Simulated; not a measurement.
# Bands by layer and vacuum level of trilayer T-HfS2, part 2 of 3

Aim: the bands that angle-resolved photoemission would see on trilayer T-HfS2, and the vacuum level.

DFT, PBEsol, plane-wave PAW, default files, scalar-relativistic (the session's first sound run).

So far, gap on the k-mesh (eV): step 3 (relaxing the atoms) 1.06.

## 4. Bands by layer

The main run: bands along the zone's path, each state's share in the top and middle regions, the DOS and the planar potential.

File input.yaml:

```yaml
crystal:
  lattice:
    - [3.6396641799, 0.0, 0.0]
    - [-1.81983209, 3.1520416411, 0.0]
    - [0.0, 0.0, 29.9699311543]
  atoms:
    - { symbol: S, position: [0.3333333333, 0.6666666667, 0.7318423979] }
    - { symbol: Hf, position: [0.0, 0.0, 0.6844615594] }
    - { symbol: S, position: [0.6666666667, 0.3333333333, 0.6371094171] }
    - { symbol: S, position: [0.3333333333, 0.6666666667, 0.547258899] }
    - { symbol: Hf, position: [0.0, 0.0, 0.5] }
    - { symbol: S, position: [0.6666666667, 0.3333333333, 0.452741101] }
    - { symbol: S, position: [0.3333333333, 0.6666666667, 0.3628905829] }
    - { symbol: Hf, position: [0.0, 0.0, 0.3155384406] }
    - { symbol: S, position: [0.6666666667, 0.3333333333, 0.2681576021] }
kpoints:
  mp_grid: { grid: [12, 12, 1] }
scf:
  occupations: { method: fermi_dirac, width: 0.02 }
  n_extra_bands: 12
hamiltonian:
  xc: pbesol
  pseudopotentials: { kind: paw }
output:
  forces: true
  write_potential: true
  volumetric_format: []
  efg: { contact_densities: true }
  dos:
    projected: true
    de: 0.05
    e_range: [-30, 12]
    method: { smearing: { sigma: 0.12, scheme: gaussian } }
  eigenstates:
    kpoints:
      - [0.33333333, 0.33333333, 0.0]
      - [0.31666667, 0.31666667, 0.0]
      - [0.3, 0.3, 0.0]
      - [0.28333333, 0.28333333, 0.0]
      - [0.26666667, 0.26666667, 0.0]
      - [0.25, 0.25, 0.0]
      # [... 40 more points ...]
      - [0.36666667, 0.26666667, 0.0]
      - [0.35, 0.3, 0.0]
    e_range: [-8.0, 6.0]
    unfold:
      supercell_matrix: [[1, 0, 0], [0, 1, 0], [0, 0, 1]]
      layers:
        axis: 3
        edges: [0.134691, 0.339215, 0.428942, 0.571058, 0.660785, 0.865309]
```

Started as:

```sh
dft run input.yaml --threads 4 --pin off --max-ram 12288MiB --backend cpu --events-out ev --progress --plain --runs-dir out
```

Numbers of over 12 decimals in the logs are rounded to 6 here.

What it wrote:

```text
[...]
Hf: output.efg is read without spin–orbit coupling, which moves field gradients at and beside such atoms by some per cent and up to a factor of two; PAW files take it under magnetization.noncollinear and magnetization.spin_orbit
[...]
Crystal: 9 atoms, lattice volume = 343.826 Å³
Basis set: ecut = 420 eV, 6641 PW (Γ), exchange–correlation on 50×50×432 points (8 copies of the dense FFT grid, shifted against one another)
Bands: 69, of which v1, the nominal top of the filled ones, is band 57 counted from 1 (56 counted from 0)
Symmetry: 12 space group operations
[...]
k-points: 19 of 144
[...]
SCF iter   1: F=—  HF=-52117.626259 eV  |F-HF|=—  |Δ(HF+E_count)|=         —  Δρ=4.36e-3  dr2=1.29e-1  ethr=1.77e-3  ⟨swp⟩=7.6  Hψ=5277  notcnv=0  defer=4
[...]
SCF iter   8: F=-52117.600133 eV  HF=-52117.600133 eV  |F-HF|=3.49e-8  |Δ(HF+E_count)|=   1.00e-6  Δρ=2.35e-6  dr2=2.98e-8  ethr=8.77e-11  ⟨swp⟩=19.0  Hψ=11774  notcnv=0
SCF 1 converged in 8 iterations: F = -52117.600133 eV  dr2 = 2.98e-8
[...]
SCF converged after 8 iterations
Free energy (F): -52117.600133 eV
[...]
Internal energy: -52117.600133 eV  (E = F + TS)
E sigma→0 (E₀):  -52117.600133 eV
Fermi energy:    3.211154 eV
[...]
--- Forces (eV/Å), atoms counted from 1 ---
  atom   1  S     -0.00000000     0.00000000     0.07256082
  atom   2  Hf     0.00000000    -0.00000000     0.08085828
  atom   3  S      0.00000000    -0.00000000     0.02721740
  atom   4  S      0.00000000     0.00000000     0.00603458
  atom   5  Hf     0.00000000     0.00000000     0.00000000
  atom   6  S     -0.00000000    -0.00000000    -0.00603458
  atom   7  S     -0.00000000     0.00000000    -0.02721740
  atom   8  Hf    -0.00000000     0.00000000    -0.08085828
  atom   9  S      0.00000000    -0.00000000    -0.07256082
  max |Σ_I F_I| component: 1.39e-17 eV/Å
--- PAW observables at the nuclei: V_zz in 10²¹ V/m², potentials from the cell's mean, atoms counted from 1 ---
  atom   1  S  V_zz =    -0.942422   η = 0.0000   by run symmetry: allowed
            electrostatic potential = -1628.966351 V   contact ρ = 19700.412312 e/Å³
  atom   2  Hf V_zz =    -1.775356   η = 0.0000   by run symmetry: allowed
            electrostatic potential = -14166.380393 V   contact ρ = 7519050.405109 e/Å³
  atom   3  S  V_zz =    -0.540909   η = 0.0000   by run symmetry: allowed
            electrostatic potential = -1628.896814 V   contact ρ = 19700.726070 e/Å³
  atom   4  S  V_zz =    -0.550932   η = 0.0000   by run symmetry: allowed
            electrostatic potential = -1628.894854 V   contact ρ = 19700.715805 e/Å³
  atom   5  Hf V_zz =    -1.710648   η = 0.0000   by run symmetry: allowed
            electrostatic potential = -14166.388886 V   contact ρ = 7519049.695665 e/Å³
  atom   6  S  V_zz =    -0.550932   η = 0.0000   by run symmetry: allowed
            electrostatic potential = -1628.894854 V   contact ρ = 19700.715805 e/Å³
  atom   7  S  V_zz =    -0.540909   η = 0.0000   by run symmetry: allowed
            electrostatic potential = -1628.896814 V   contact ρ = 19700.726070 e/Å³
  atom   8  Hf V_zz =    -1.775356   η = 0.0000   by run symmetry: allowed
            electrostatic potential = -14166.380393 V   contact ρ = 7519050.405109 e/Å³
  atom   9  S  V_zz =    -0.942422   η = 0.0000   by run symmetry: allowed
            electrostatic potential = -1628.966351 V   contact ρ = 19700.412312 e/Å³
--- Band table (eV; the first three rows and the last of 19) ---
  k-point 0: bands = [... 53 lower, 2.4713, 2.5449, 2.5449, 2.6579, 4.4486, 4.4486, 4.4879, 4.4879, ... 8 higher]
  k-point 1: bands = [... 53 lower, 2.1346, 2.2630, 2.3527, 2.6901, 4.4747, 4.5260, 4.5645, 4.7070, ... 8 higher]
  k-point 2: bands = [... 53 lower, 1.8706, 1.9759, 2.1787, 2.5874, 4.3356, 4.3919, 4.4283, 5.2575, ... 8 higher]
  k-point 18: bands = [... 53 lower, 0.7236, 0.8737, 0.8737, 1.0210, 5.0404, 5.1706, 5.2728, 5.9695, ... 8 higher]
```

Elapsed: 26 s, on 4 threads of Arm Neoverse V1, shared host; peak memory 1.2 GiB.

This step gave:

- free energy: -52117.6001 eV
- Fermi energy: 3.211 eV
- gap on the k-mesh: 1.034 eV
- zero of energy: valence-band maximum
- share of occupied states in no projected shell: 0.0047 of the occupied states in the window
- ionisation potential, upper face: 6.215 eV
- upper vacuum level less the lowest empty level (Kohn–Sham affinity): 5.181 eV
- ionisation potential, lower face: 6.215 eV

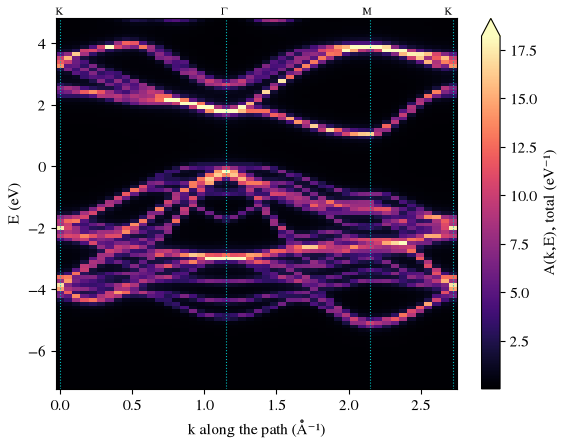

A(k,E), total over k along the path and E. Zero: valence-band maximum.

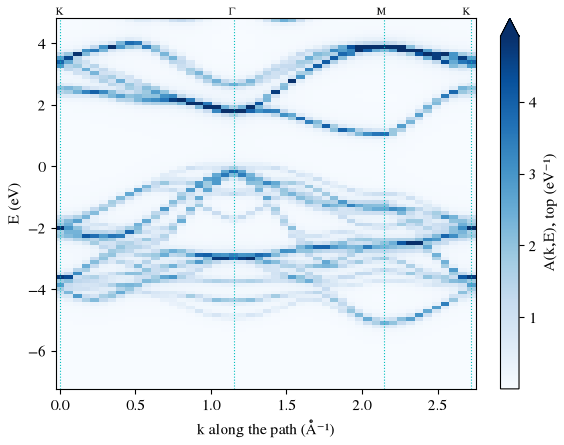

A(k,E), top over k along the path and E. Zero: valence-band maximum.

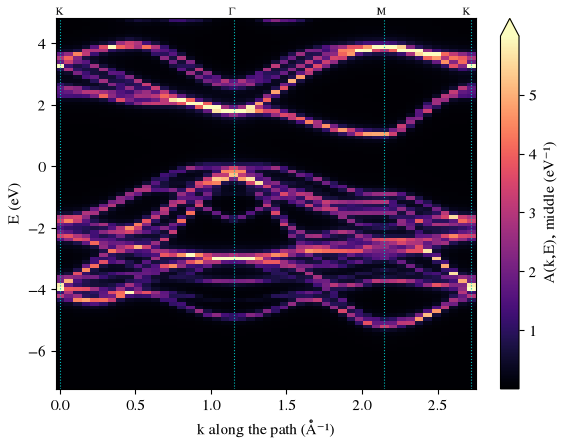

A(k,E), middle over k along the path and E. Zero: valence-band maximum.

Peaks of A(k,E) at the labelled points: for each region the eleven nearest the zero at most, each over 6 % of that point's highest, and the highest may be left out; weight and spread sum the levels within three half widths or 0.3 eV, so near peaks share levels. Peaks of the spectral function, the first 40 of 96 rows:

| point | weight on | E (eV) | A (1/eV) | weight near the peak | rms spread of levels (eV) |
| --- | --- | --- | --- | --- | --- |
| K | total | -2.32 | 9.116 | 3 | 0.055 |
| K | total | -2.2 | 14.6 | 6 | 0.134 |
| K | total | -2 | 18.88 | 7 | 0.149 |
| K | total | -1.82 | 15.15 | 6 | 0.124 |
| K | total | -1.68 | 8.282 | 4 | 0.105 |
| K | total | 2.36 | 7.442 | 3 | 0.095 |
| K | total | 2.48 | 8.544 | 3 | 0.095 |
| K | total | 2.58 | 8.063 | 3 | 0.095 |
| K | total | 3.28 | 14.51 | 6 | 0.117 |
| K | total | 3.42 | 15.33 | 6 | 0.117 |
| K | total | 3.56 | 14.58 | 6 | 0.117 |
| K | top | -2.32 | 1.644 | 0.566 | 0.053 |
| K | top | -2.2 | 2.989 | 1.467 | 0.126 |
| K | top | -2 | 5.479 | 1.608 | 0.131 |
| K | top | -1.82 | 2.537 | 1.335 | 0.111 |
| K | top | -1.68 | 1.188 | 0.704 | 0.108 |
| K | top | 2.36 | 1.558 | 0.794 | 0.082 |
| K | top | 2.48 | 2.972 | 0.794 | 0.082 |
| K | top | 2.58 | 1.984 | 0.794 | 0.082 |
| K | top | 3.28 | 3.045 | 1.601 | 0.104 |
| K | top | 3.42 | 5.31 | 1.601 | 0.104 |
| K | top | 3.56 | 3.604 | 1.601 | 0.104 |
| K | middle | -3.64 | 2.484 | 1.194 | 0.088 |
| K | middle | -2.32 | 3.665 | 1.161 | 0.056 |
| K | middle | -2.22 | 5.041 | 1.283 | 0.092 |
| K | middle | -2 | 1.473 | 1.636 | 0.188 |
| K | middle | -1.82 | 5.51 | 1.368 | 0.096 |
| K | middle | -1.68 | 3.436 | 1.265 | 0.075 |
| K | middle | 2.34 | 3.327 | 0.971 | 0.116 |
| K | middle | 2.58 | 3.072 | 0.971 | 0.116 |
| K | middle | 3.28 | 6.312 | 1.85 | 0.139 |
| K | middle | 3.42 | 1.937 | 1.85 | 0.139 |
| K | middle | 3.56 | 5.207 | 1.85 | 0.139 |
| Γ | total | -4.38 | 6.525 | 1 | 0 |
| Γ | total | -3.76 | 6.556 | 1 | 0 |
| Γ | total | -2.94 | 30.29 | 6 | 0.029 |
| Γ | total | -1.7 | 6.509 | 1 | 0 |
| Γ | total | -0.86 | 6.499 | 1 | 0 |
| Γ | total | -0.32 | 15.66 | 7 | 0.1 |
| Γ | total | -0.22 | 19.33 | 7 | 0.1 |

The DOS has structure finer than the step of the table below, so its rows give means over 1 eV, whole bins alone (the curve runs from -15.1 to 4.55 eV). Peaks (eV: height): total -12.0: 158; Hf 4f -12.0: 152; S 3p -3.8: 7.34, -3.3: 5.98, -2.8: 10.8, -1.5: 8.47; S 3s -12.2: 8.62, -11.5: 11.3; Hf 5d -2.8: 5.08, 2.0: 5.45, 3.8: 13.3.

* holds the states left over by the projection beside any projected weight of its own. The DOS by E, zero at the valence-band maximum; means over each step; values in states/eV/cell:

| E (eV) | total | Hf 4f | S 3p | S 3s | Hf 5d | Hf 6s | Hf 6p* |
| --- | --- | --- | --- | --- | --- | --- | --- |
| -14 | 5.9e-4 | 0 | 0 | 3.5e-4 | 0 | 2.3e-4 | 0 |
| -13 | 1.52 | 0.0686 | 0.0307 | 0.949 | 0.0192 | 0.442 | 0.00790 |
| -12 | 48.2 | 40.9 | 0.134 | 5.70 | 1.00 | 0.415 | 0.0600 |
| -11 | 4.30 | 1.03 | 0.0337 | 2.84 | 0.314 | 0.0412 | 0.0420 |
| -10 | 0 | 0 | 0 | 0 | 0 | 0 | 0 |
| -9 | 0 | 0 | 0 | 0 | 0 | 0 | 0 |
| -8 | 0 | 0 | 0 | 0 | 0 | 0 | 0 |
| -7 | 0 | 0 | 0 | 0 | 0 | 0 | 0 |
| -6 | 0 | 0 | 3.3e-5 | 0 | 1.4e-5 | 7.6e-6 | 4.3e-7 |
| -5 | 2.31 | 9.1e-4 | 1.43 | 0.0601 | 0.522 | 0.272 | 0.0230 |
| -4 | 7.22 | 0.00371 | 5.04 | 0.250 | 1.44 | 0.377 | 0.110 |
| -3 | 9.94 | 0.00475 | 6.75 | 0.162 | 2.72 | 0.144 | 0.160 |
| -2 | 8.85 | 0.00881 | 6.84 | 0.251 | 1.50 | 0.0693 | 0.180 |
| -1 | 6.67 | 0.0121 | 5.87 | 0.0835 | 0.563 | 0.0193 | 0.124 |
| 0 | 1.01 | 0.00234 | 0.947 | 0.00614 | 0.0412 | 4.0e-4 | 0.0139 |
| 1 | 1.65 | 2.4e-4 | 0.345 | 0.0396 | 1.14 | 0.0569 | 0.0680 |
| 2 | 5.09 | 0.00147 | 0.875 | 0.0476 | 3.87 | 0.0844 | 0.214 |
| 3 | 5.01 | 0.00191 | 1.14 | 0.0258 | 3.58 | 0.0561 | 0.217 |
| 4 | 6.25 | 9.6e-4 | 0.664 | 0.0212 | 5.11 | 0.280 | 0.176 |

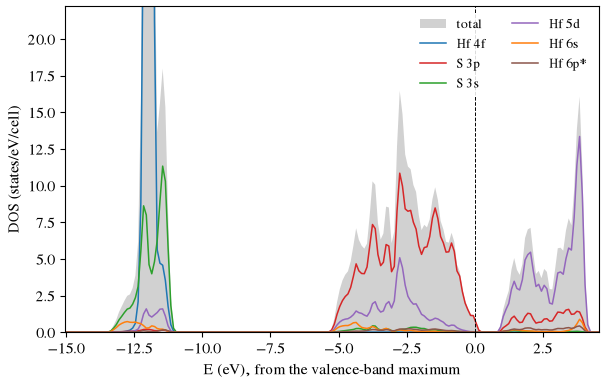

DOS against E. The peaks of deep states run off the scale.

This run's widths, added to any smearing of the DOS itself: Gaussian 0.6 eV, Lorentzian 0.2 eV. Intensity against binding energy, zero at the valence-band maximum; values in % of the maximum within 13 eV:

| binding energy (eV) | 21.2 eV | 150 eV | 1486.7 eV | 2984.3 eV | 5414.7 eV |
| --- | --- | --- | --- | --- | --- |
| 0 | 9.75 | 0.758 | 0.152 | 0.207 | 0.305 |
| 2 | 71.4 | 4.41 | 1.18 | 2.11 | 3.71 |
| 4 | 55.2 | 3.18 | 1.01 | 1.90 | 3.55 |
| 6 | 1.59 | 0.175 | 0.115 | 0.145 | 0.200 |
| 8 | 0.397 | 0.226 | 0.208 | 0.221 | 0.247 |
| 10 | 0.194 | 0.919 | 0.895 | 0.941 | 1.04 |
| 12 | - | 98.0 | 98.0 | 98.0 | 97.9 |
| 14 | - | 0.799 | 0.784 | 0.819 | 0.900 |

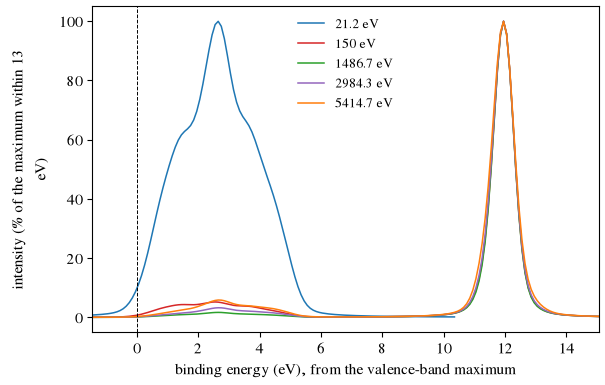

Intensity, plotted against binding energy.

Maxima picked by a test of local sharpness, so broad peaks and shoulders can be missing; peaks within 0.45 eV of a curve's cut are left out. Valence peaks, by row:

| photon energy (eV) | binding energy (eV) | height (% of the maximum within 13 eV) | main shell | its share (%) |
| --- | --- | --- | --- | --- |
| 21.2 | 2.629 | 100 | S 3p | 56.2 |
| 150 | 11.98 | 100 | Hf 4f | 96.18 |
| 150 | 2.529 | 5.23 | S 3p | 93.32 |
| 1487 | 11.98 | 100 | Hf 4f | 97.35 |
| 2984 | 11.93 | 100 | Hf 4f | 93.68 |
| 5415 | 11.93 | 100 | Hf 4f | 85.86 |
| 5415 | 2.679 | 5.891 | Hf 5d | 76.91 |

From the valence-band maximum. The planar mean, electrostatic potential by z:

| z (Å) | planar mean, electrostatic potential (eV) |
| --- | --- |
| 0 | 6.21 |
| 2 | 6.21 |
| 4 | 6.21 |
| 6 | 6.15 |
| 8 | -4.92 |
| 10 | -7.59 |
| 12 | 4.77 |
| 14 | -6.28 |
| 16 | -6.24 |
| 18 | 4.69 |
| 20 | -7.80 |
| 22 | -4.78 |
| 24 | 6.16 |
| 26 | 6.21 |
| 28 | 6.21 |

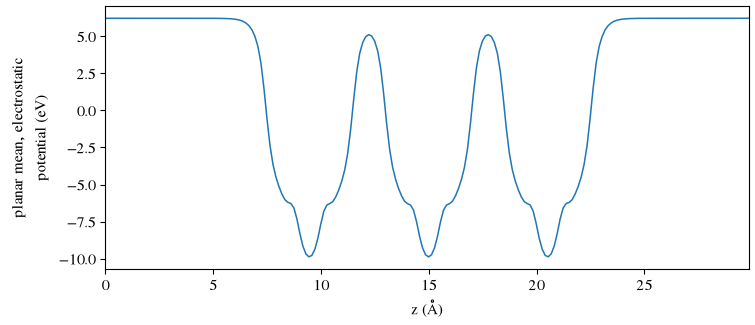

Planar mean, electrostatic potential, plotted against z.

The intensity has structure finer than the step of the table below, so its rows give means over 2 eV, whole bins alone (the curve runs from -15.1 to 1.45 eV). Peaks (eV: height): S K-beta -2.5: 100.0; S K-beta, E along x -2.8: 104; S K-beta, E along y -2.8: 104; S K-beta, E along z -2.2: 102; S L2,3 -11.7: 100.0.

Shapes are the site's partial DOS without matrix elements, which overweights lines from ligand s bands. Intensity against emission energy less the core level's binding energy, zero at the valence-band maximum; means over each step; values in % of the unpolarised maximum:

| emission energy less the core level's binding energy (eV) | S K-beta | S K-beta, E along x | S K-beta, E along y | S K-beta, E along z | S L2,3 | Hf L-beta5 |
| --- | --- | --- | --- | --- | --- | --- |
| -14 | 0.473 | 0.414 | 0.414 | 0.590 | 3.13 | 17.8 |
| -12 | 1.56 | 1.26 | 1.26 | 2.14 | 68.0 | 28.3 |
| -10 | 0.926 | 0.896 | 0.896 | 0.986 | 5.17 | 27.3 |
| -8 | 1.63 | 1.69 | 1.69 | 1.53 | 0.109 | 30.1 |
| -6 | 8.93 | 9.64 | 9.64 | 7.50 | 0.204 | 51.9 |
| -4 | 63.1 | 67.2 | 67.2 | 54.9 | 3.01 | 88.5 |
| -2 | 92.2 | 91.8 | 91.8 | 93.0 | 3.06 | 90.0 |
| 0 | 30.7 | 25.8 | 25.8 | 40.6 | 0.354 | 51.8 |

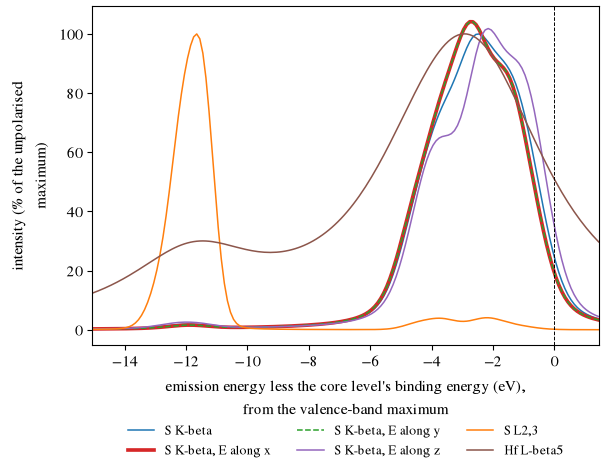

Intensity against emission energy less the core level's binding energy.

Window up to 4.5 eV. Shell moments, by row:

| element | shell | occupied states an atom | centre of occupied part (eV) | rms width of occupied part (eV) | centre up to the window's top (eV) | rms width up to the window's top (eV) |
| --- | --- | --- | --- | --- | --- | --- |
| S | 3s | 1.717 | -11.15 | 2.47 | -10.97 | 2.881 |
| S | 3p | 4.512 | -2.554 | 1.458 | -2.026 | 2.117 |
| Hf | 6s | 0.5939 | -8.213 | 4.321 | -5.82 | 6.023 |
| Hf | 6p* | 0.2401 | -3.901 | 3.5 | -0.6899 | 4.204 |
| Hf | 5d | 2.709 | -4.385 | 3.41 | 0.1813 | 4.149 |
| Hf | 4f | 14 | -11.94 | 0.3207 | -11.94 | 0.3557 |

Recipe: projected DOS times atomic cross section and asymmetry factor (linear light, 0° from the polarisation), occupied states only, Fermi edge at 77 K, a Lorentzian width of 0.2 eV growing by 0 eV per eV of binding energy, and a resolution of 0.6 eV. Each atom is damped by exp[−depth/(λ cos θ)], θ = 45° from the normal, λ from the universal curve. Curves are cut 10 eV under the photon energy, above any shell that the free atom's threshold puts out of reach, or at the lower edge of the window: 10.4 eV at 21.2 eV, 15.1 eV at 150 eV, 15.1 eV at 1486.7 eV, 15.1 eV at 2984.3 eV and 15.1 eV at 5414.7 eV. A star in tables and legends marks shells that hold the states left over by the projection (0.5 % of the filled ones), a stand-in for orbitals that the files don't project on. Matrix elements of the solid and inelastic losses aren't modelled, nor non-dipole terms, which matter above 3 keV.

How the area divides among the shells (%):

| shell | 21.2 eV | 150 eV | 1486.7 eV | 2984.3 eV | 5414.7 eV |
| --- | --- | --- | --- | --- | --- |
| S 3s | 0.0 | 6.2 | 4.4 | 9.4 | 18.9 |
| S 3p | 65.3 | 14.9 | 2.1 | 2.1 | 2.1 |
| Hf 6s | 0.0 | 0.1 | 0.2 | 0.5 | 1.6 |
| Hf 5d | 34.4 | 0.4 | 2.7 | 6.2 | 10.6 |
| Hf 4f | 0.0 | 78.5 | 90.6 | 81.7 | 66.6 |

Regions along c: top from 19.8 to 25.9 Å, middle from 12.9 to 17.1 Å.

States with weight above 0.08 nearest the zero at K of the zone, within the window kept, -5.2 to 4.8 eV (levels that the program groups as degenerate share a row):

| E (eV) | weight, total | weight, top | weight, middle |
| --- | --- | --- | --- |
| -2.32 | 1.00 | 0.17 | 0.44 |
| -2.21 | 2.00 | 0.40 | 0.72 |
| -2.01 | 2.00 | 0.63 | 0.10 |
| -1.97 | 1.00 | 0.27 | 0.02 |
| -1.82 | 2.00 | 0.31 | 0.80 |
| -1.67 | 1.00 | 0.13 | 0.45 |
| 2.35 | 1.00 | 0.18 | 0.52 |
| 2.48 | 1.00 | 0.40 | 0.00 |
| 2.58 | 1.00 | 0.22 | 0.45 |
| 3.28 | 2.00 | 0.38 | 0.95 |

States with weight above 0.08 nearest the zero at Γ of the zone, within the window kept, -5.2 to 4.8 eV (levels that the program groups as degenerate share a row):

| E (eV) | weight, total | weight, top | weight, middle |
| --- | --- | --- | --- |
| -1.70 | 1.00 | 0.20 | 0.30 |
| -0.87 | 1.00 | 0.29 | 0.07 |
| -0.33 | 2.00 | 0.21 | 1.15 |
| -0.22 | 2.00 | 0.55 | 0.00 |
| -0.14 | 2.00 | 0.34 | 0.73 |
| -0.03 | 1.00 | 0.15 | 0.40 |
| 1.76 | 2.00 | 0.32 | 1.19 |
| 1.80 | 2.00 | 0.80 | 0.00 |
| 1.82 | 2.00 | 0.48 | 0.79 |
| 2.60 | 1.00 | 0.20 | 0.35 |

States with weight above 0.08 nearest the zero at M of the zone, within the window kept, -5.2 to 4.8 eV (levels that the program groups as degenerate share a row):

| E (eV) | weight, total | weight, top | weight, middle |
| --- | --- | --- | --- |
| -2.38 | 1.00 | 0.10 | 0.40 |
| -1.95 | 1.00 | 0.25 | 0.28 |
| -1.49 | 1.00 | 0.15 | 0.51 |
| -1.40 | 1.00 | 0.29 | 0.08 |
| -1.30 | 1.00 | 0.29 | 0.01 |
| -1.16 | 1.00 | 0.15 | 0.43 |
| -0.90 | 1.00 | 0.16 | 0.40 |
| 1.03 | 1.00 | 0.16 | 0.52 |
| 1.07 | 1.00 | 0.18 | 0.35 |
| 1.08 | 1.00 | 0.33 | 0.01 |

The largest force component on a free atom is 0.081 eV/Å. The relaxation held a dispersion term that this run leaves out, so the two needn't agree; the term doesn't enter the levels.

(Part 2 of 3 ends here.)

[Logs are printed without paths, hosts, clocks, repeated set-up lines and the standing remarks that a program may print on its own settings, such as how far it seeks lower states.]

[Hosts, paths, dates, database ids (printed as entryN), source tags and the programs' standing remarks are cut or masked in the printed files.]

[Maps of the electrostatic potential energy from the program leave out the sawtooth potential of an applied field or a dipole correction, so their vacuum need not be flat; work functions include it.]
